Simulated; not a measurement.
# Sc2Al(001) (P6_3/mmc bulk, the cell from a database of computed structures, not from a measurement, 7 atomic planes (those closer than 0.6 Å count as one), 9 Å, ScAl-terminated, slab composition Sc7Al4): simulated STM

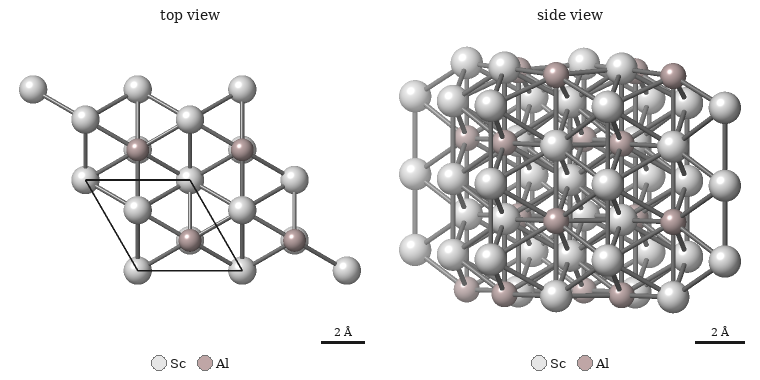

The relaxed structure from above and from the side.

Theory: DFT PBE, scalar-relativistic, plane waves, PAW. Cutoff 420 eV, 15 × 15 k-points, Gaussian smearing 0.1 eV, dipole correction. The slab is a cut without reconstruction beyond its cell, at the source's lattice constants, with its lower half held fixed and the rest relaxed. No spin polarisation. The run warns that the functional's potential is rough in the thin density of the vacuum, where the tip is; weak contrasts and barriers may feel it.

Images follow the Tersoff–Hamann model: the current is the local density of the sample's states between the Fermi level and the bias, at the tip's centre. Bias windows are sharp sums over the levels of the k mesh.

Input

```yaml
crystal:
  lattice:
    - [4.8926114, 0.0, 0.0]
    - [-2.4463057, 4.23712576, 0.0]
    - [0.0, 0.0, 27.2421309905]
  atoms:
    - { symbol: Sc, position: [0.6666666665, 0.3333333335, 0.3303706308] }
    - { symbol: Al, position: [0.3333333335, 0.6666666669, 0.3303706308] }
    - { symbol: Sc, position: [0.0, 0.0, 0.3869137505] }
    - { symbol: Sc, position: [0.3333333335, 0.6666666669, 0.4434568803] }
    - { symbol: Al, position: [0.6666666665, 0.3333333335, 0.4434568803] }
    - { symbol: Sc, position: [0.0, 0.0, 0.5009426044] }
    - { symbol: Sc, position: [0.6666666665, 0.3333333335, 0.5567317569] }
    - { symbol: Al, position: [0.3333333335, 0.6666666669, 0.5581004555] }
    - { symbol: Sc, position: [0.0, 0.0, 0.61804285] }
    - { symbol: Sc, position: [0.3333333335, 0.6666666669, 0.6711619522] }
    - { symbol: Al, position: [0.6666666665, 0.3333333335, 0.6629543708] }
basis:
  ecutwfc: 420.0
  fft_grid_basis: typed
kpoints:
  mp_grid: { grid: [15, 15, 1] }
hamiltonian:
  xc: pbe
  pseudopotentials: { kind: paw }
scf:
  occupations: { method: gaussian, width: 0.1 }
output:
  forces: true
  eigenvalues: true
  band_densities:
    - { e_range: [-2.0, -1.0] }
    - { e_range: [-1.0, -0.5] }
    - { e_range: [-0.5, -0.25] }
    - { e_range: [-0.25, 0.0] }
    - { e_range: [0.0, 0.25] }
    - { e_range: [0.25, 0.5] }
    - { e_range: [0.5, 1.0] }
    - { e_range: [1.0, 1.5] }
  band_residual_tolerance: 1.0e-05
  write_potential: true
  elf: true
  write_density: true
  volumetric_format: npy
efield:
  axis: 3
  dipole_correction: true
  ramp_width: 0.04
checkpoint:
  read: start.run
  write: ck
  compress: false
  write_wavefunctions: false
  write_every: 100000
```

Launched as:

```sh
dft run input.yaml --threads 1 --pin off --max-ram 2211MiB --backend cpu --events-out ev --progress --plain --runs-dir out
```

Cost without the relaxation before it: 8.5 min on 1 thread of Arm Neoverse N1, on a shared host, peak memory 1.2 GiB.

Part 1: One image

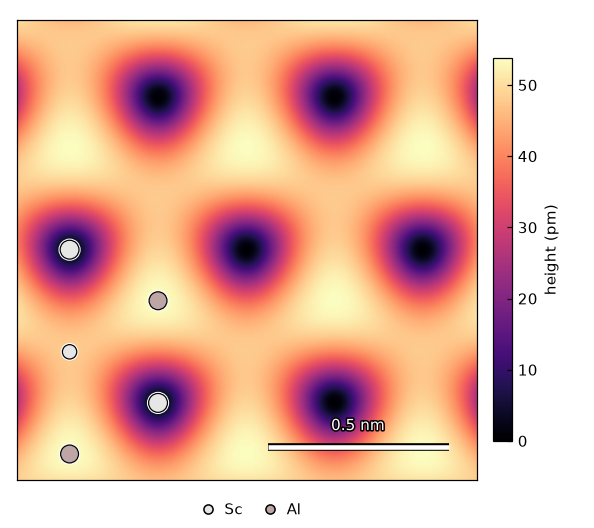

Constant-current image at a set point of 1.5 × 10⁻⁶ e/Å³ of this surface, sample bias +0.25 V. The atoms seen from above are drawn over one corner (deeper ones smaller).

> Which atoms or sites appear bright, which dark, and how strong is the contrast?

The brightest spots lie over the top Al atoms, with weaker maxima over the Sc atoms 1.4 Å below the top plane; the darkest points are over the top Sc atoms. The corrugation is 54 pm at a mean tip height of 4.5 Å.

Part 2: Approach curves

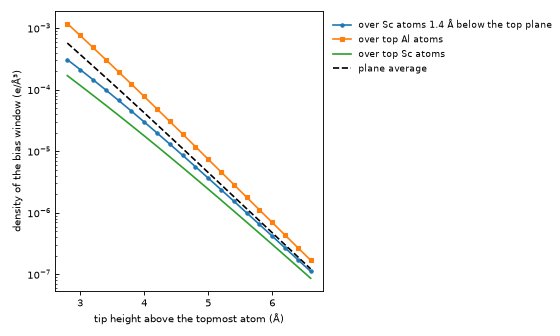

Approach curves over this surface at a sample bias of −0.50 V.

> Estimate the decay constant and the apparent barrier, and compare with the vacuum level, which the run puts 3.70 eV above zero bias.

Near 4 Å the plane average falls as exp(−2.21 z/Å), a factor of 9.1 per ångström, which gives an apparent barrier of 4.7 eV (0.952 eV Å² times the slope squared). The apparent barrier is above 3.70 eV. At 4 Å the 0.25 eV of states nearest the highest filled state carry 52 % of the density. The value exceeds even the 4.20 eV between the vacuum level and the deepest states of the window, so their depth alone doesn't explain it. States away from the zone centre decay faster, since their momentum along the surface adds to the barrier, and that may account for the rest.

Part 3: States by depth

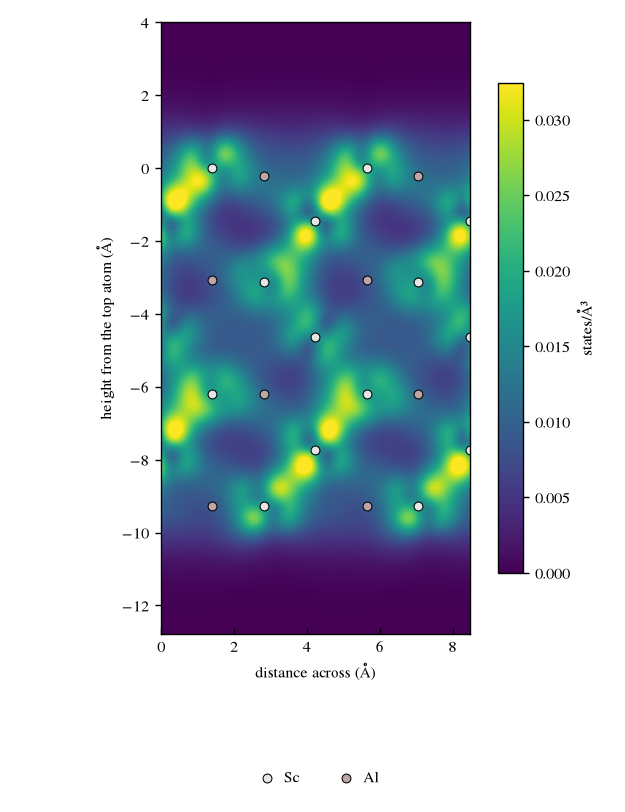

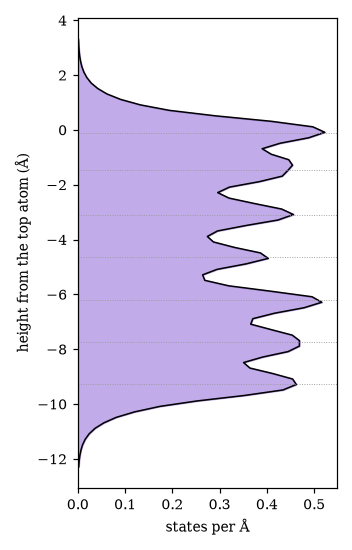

Density of all states between +0.25 and +0.50 eV (zero: the Fermi level) of this surface: side view, averaged along the second cell vector, and the full density summed over planes, the part near the nuclei included (dotted lines mark the atomic planes).

The first picture shows the smooth PAW orbitals' density alone, which lacks about 22 % of these states' charge, near the nuclei; the shares below count all of it.

> How is this energy window spread over the atomic planes?

The window holds 4.4 states per cell. Shares by plane (space cut midway between planes), top to bottom: ScAl 16 %, Sc 14 %, ScAl 13 %, Sc 12 %, ScAl 15 %, Sc 15 %, ScAl 15 %; the outer planes' shares include the vacuum, and density in a gap between layers is shared out between the planes on either side.

Part 4: Bias series

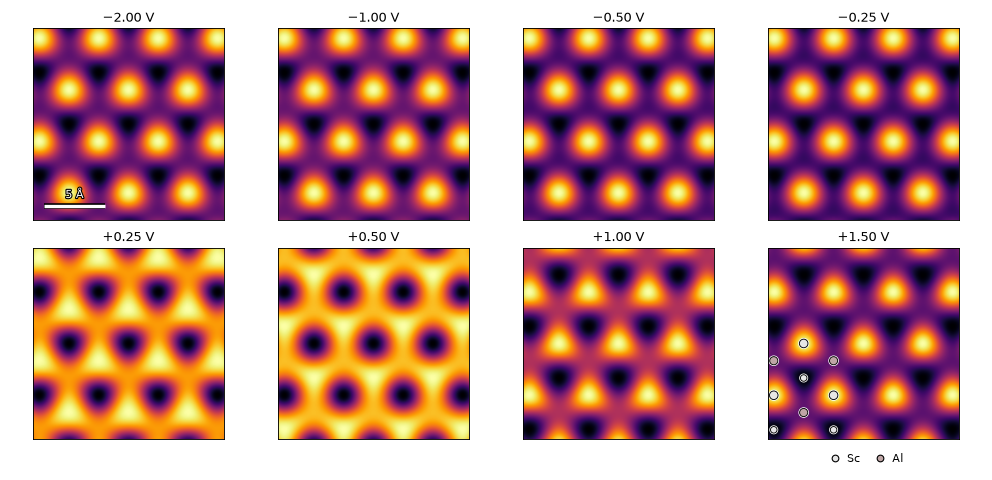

Constant-height images of this surface at 8 sample biases, each on its own colour scale; the last has the atoms seen from above drawn over one corner (deeper ones smaller).

> How do the images change with bias?

```tsv
bias	height (Å)	bright/dark	brightest over
−2.00 V	4.0	2.4	top Al atoms
−1.00 V	4.0	3.4	top Al atoms
−0.50 V	4.0	4.4	top Al atoms
−0.25 V	4.0	4.7	top Al atoms
+0.25 V	4.0	3.6	top Al atoms
+0.50 V	4.0	3.2	Sc atoms 1.4 Å below the top plane
+1.00 V	4.0	1.3	top Sc atoms
+1.50 V	4.0	1.8	top Sc atoms
```

The slab has states at the Fermi level, so this model gives a current down to small biases. Its work function (top face) is 3.70 eV.
